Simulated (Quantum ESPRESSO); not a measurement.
# Bands by layer and vacuum level of bilayer P, part 5 of 5

How far below the vacuum do the levels of bilayer P lie, and where along the normal do they sit?

Quantum ESPRESSO 7.5; DFT, PBEsol, plane waves, ultrasoft GBRV pseudopotentials, scalar-relativistic.

So far. Step 5 (Projected DOS and spectra): The DOS rests on a finite mesh, so a small value at the Fermi level is uncertain. At the Fermi level the DOS is 0.74 states/eV a cell, and on the broadened curves P 3p holds 85 % of the total there.

### Step 6. Bands by layer (continued)

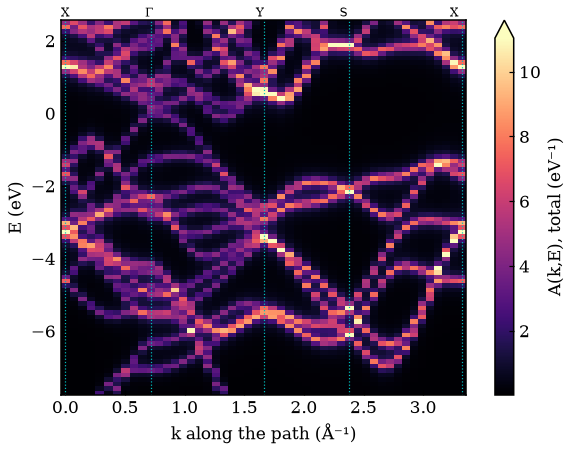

A(k,E), total over k along the path and E. Zero: Fermi level.

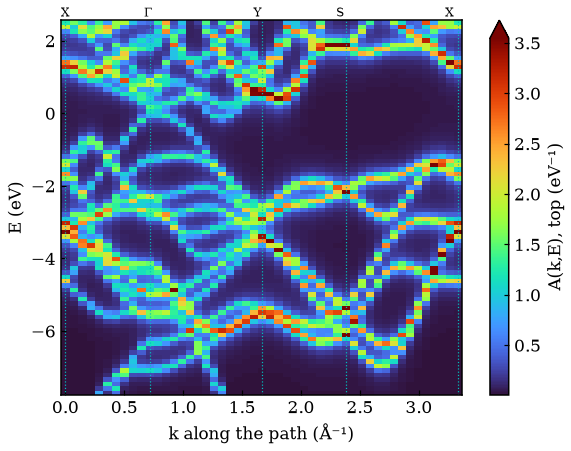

A(k,E), top over k along the path and E. Zero: Fermi level.

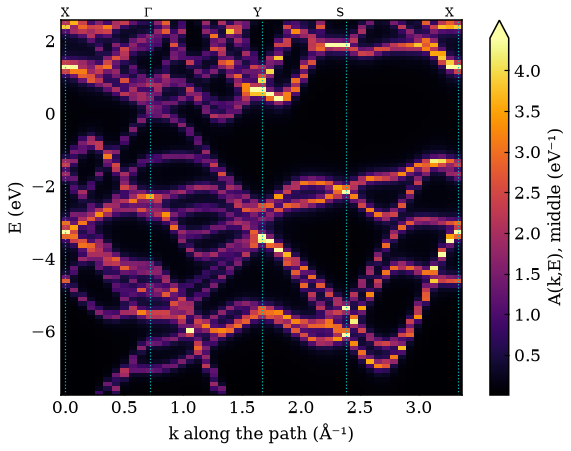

A(k,E), middle over k along the path and E. Zero: Fermi level.

Peaks of A(k,E) at the labelled points: for each region the eleven nearest the zero at most, each over 6 % of that point's highest, and the highest may be left out; weight and spread sum the levels within three half widths or 0.3 eV, so near peaks share levels. Peaks of the spectral function, the first 40 of 88 rows:

```csv
point,weight on,E (eV),A (1/eV),weight near the peak,rms spread of levels (eV)
X,total,-4.6,8.053,2,0
X,total,-3.3,14.72,6,0.122
X,total,-3.04,9.515,6,0.122
X,total,-1.72,8.453,2,0
X,total,-1.38,8.443,2,0
X,total,1.28,11.37,4,0.052
X,total,1.32,11.4,4,0.052
X,total,2.42,8.603,2,0
X,top,-4.6,2.53,0.628,0
X,top,-3.28,4.795,1.973,0.121
X,top,-3.04,3.274,1.973,0.121
X,top,-1.72,3.199,0.764,0
X,top,-1.38,2.725,0.639,0
X,top,1.34,3.857,1.198,0.049
X,top,2.42,2.229,0.503,0
X,middle,-4.6,3.112,0.773,0
X,middle,-3.3,5.702,2.182,0.122
X,middle,-3.04,3.104,2.182,0.122
X,middle,-1.72,2.259,0.519,0
X,middle,-1.38,3.232,0.779,0
X,middle,1.26,5.665,1.679,0.044
X,middle,2.42,4.391,1.054,0
Γ,total,-2.82,4.743,2,0.103
Γ,total,-2.62,5.031,3,0.207
Γ,total,-2.32,7.971,2,0.017
Γ,total,-1.26,4.111,1,0
Γ,total,0,4.681,2,0.108
Γ,total,0.2,4.977,3,0.196
Γ,total,0.46,4.814,2,0.132
Γ,total,0.82,6.282,2,0.047
Γ,total,1.82,4.47,2,0.132
Γ,total,2.08,4.5,2,0.132
Γ,top,-2.82,1.551,0.646,0.103
Γ,top,-2.62,1.571,0.925,0.204
Γ,top,-2.32,2.191,0.544,0.017
Γ,top,-1.26,1.404,0.343,0
Γ,top,0,1.437,0.636,0.108
Γ,top,0.2,1.623,0.905,0.191
Γ,top,0.46,1.349,0.602,0.132
Γ,top,0.86,2.204,0.7,0.047
```

States with weight above 0.08 nearest the zero at X of the zone, within the window kept, -7.8 to 2.6 eV (levels that the program groups as degenerate share a row):

```csv
E (eV),"weight, total","weight, top","weight, middle"
-4.60,2.00,0.63,0.77
-3.32,2.00,0.53,1.00
-3.27,2.00,0.75,0.54
-3.04,2.00,0.69,0.64
-1.72,2.00,0.76,0.52
-1.38,2.00,0.64,0.78
1.25,2.00,0.39,1.28
1.35,2.00,0.81,0.40
2.41,2.00,0.50,1.05
```

States with weight above 0.08 nearest the zero at Γ of the zone, within the window kept, -7.8 to 2.6 eV (levels that the program groups as degenerate share a row):

```csv
E (eV),"weight, total","weight, top","weight, middle"
-2.33,1.00,0.28,0.47
-2.29,1.00,0.27,0.48
-1.26,1.00,0.34,0.33
-0.01,1.00,0.30,0.40
0.20,1.00,0.33,0.36
0.47,1.00,0.27,0.49
0.79,1.00,0.32,0.39
0.89,1.00,0.38,0.26
1.82,1.00,0.36,0.29
2.09,1.00,0.27,0.48
```

States with weight above 0.08 nearest the zero at Y of the zone, within the window kept, -7.8 to 2.6 eV (levels that the program groups as degenerate share a row):

```csv
E (eV),"weight, total","weight, top","weight, middle"
-5.55,2.00,0.74,0.55
-5.40,2.00,0.64,0.78
-3.46,2.00,0.46,1.15
-3.44,2.00,0.69,0.64
-2.93,2.00,0.84,0.34
-2.59,2.00,0.56,0.91
0.54,2.00,0.74,0.54
0.65,2.00,0.54,1.00
0.95,2.00,0.48,1.09
1.25,2.00,0.79,0.44
```

States with weight above 0.08 nearest the zero at S of the zone, within the window kept, -7.8 to 2.6 eV (levels that the program groups as degenerate share a row):

```csv
E (eV),"weight, total","weight, top","weight, middle"
-6.08,4.00,1.14,1.80
-5.37,4.00,1.38,1.31
-2.13,4.00,1.24,1.57
1.86,4.00,1.37,1.34
```

### Step 7. Outcome

| Property | Result |
| --- | --- |
| work function | 4.38 eV |

What this shows: The Fermi level of bilayer P lies 4.38 eV below the vacuum. At 21.2 eV the valence spectrum has its highest listed peaks within 10.8 eV at 1.9 eV (P 3p), 4.0 eV (P 3p), 5.7 eV (P 3p) and 10.0 eV (P 3p). At 1486.7 eV the valence spectrum has its highest listed peaks within 15.9 eV at 1.9 eV (P 3s), 4.1 eV (P 3p), 5.6 eV (P 3s), 10.0 eV (P 3s) and 13.0 eV (P 3s). The shell named is the one with most of the intensity, cross sections included, not always the one with most states there. In the main run, from 1486.7 eV towards hard X-rays the P 3s share grows by 19 points, as its cross section falls more slowly with photon energy than those of the shells it gains on. The in-plane lattice is the parent's, not this functional's own. Small or evenly spaced maxima in the DOS and spectra can be ripples of the k-mesh.

Wall times in the study that this comes from, which may hold more runs than are used here (P, 8 atoms, cutoff 544.2 eV), on shared hosts:

| program | run | level | k-mesh | hardware | wall time |
| --- | --- | --- | --- | --- | --- |
| Quantum ESPRESSO's pw.x | relaxation of atoms | PBEsol+D3(BJ) | 6×6×1 | 4 MPI ranks of Intel Xeon 6975P-C (Granite Rapids) | 4.6 min |
| Quantum ESPRESSO's pw.x | SCF | PBEsol | 6×8×1 | 4 MPI ranks of Intel Xeon 6975P-C (Granite Rapids) | 31 s |
| Quantum ESPRESSO's pp.x and average.x | post-processing | PBEsol | 6×8×1 | 1 thread of Intel Xeon 6975P-C (Granite Rapids) | 2.9 s |
| Quantum ESPRESSO's projwfc.x | projections | PBEsol | 6×8×1 | 4 MPI ranks of Intel Xeon 6975P-C (Granite Rapids) | 1.5 s |
| Quantum ESPRESSO's pw.x | bands at fixed density | PBEsol | – | 4 MPI ranks of Intel Xeon 6975P-C (Granite Rapids) | 86 s |

Each time is that of one step. Some steps read the files of earlier runs, which need not all be listed here.

[Logs are printed without paths, hosts, clocks, repeated set-up lines and the standing remarks that a program may print on its own settings, such as how far it seeks lower states.]

[Hosts, paths, dates, database ids (printed as entryN), source tags and the programs' standing remarks are cut or masked in the printed files.]

[Maps of the electrostatic potential energy from the unnamed code leave out the sawtooth potential of an applied field or a dipole correction, so their vacuum need not be flat; work functions include it.]
